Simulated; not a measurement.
# InNi₂SbO₆ seen along its three axes

InNi₂SbO₆ (space group R3, No. 146); a = 5.203 Å and c = 13.975 Å. Cell and atoms were relaxed with PBEsol.

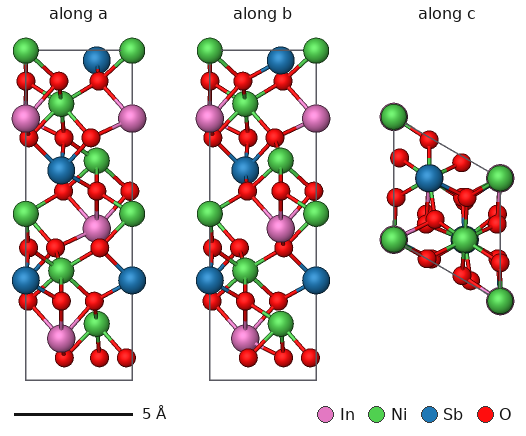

Down c the outline of the cell is a rhombus with angles of 60° and 120°, 5.20 Å on a side. The other two views show the cell's height c = 13.97 Å.

Atoms that lie behind one another merge in such a view: the 42 balls drawn show at 34 places down a, 34 places down b and 24 places down c.

Run time: 27 s on 1 × NVIDIA GB200 (shared by up to 2 runs) with 16 threads of Arm Neoverse V2, shared host (cell relaxation, PBEsol, spin-polarised, InNi2SbO6, 10 atoms, k-mesh 9×9×9, cutoff 420 eV).
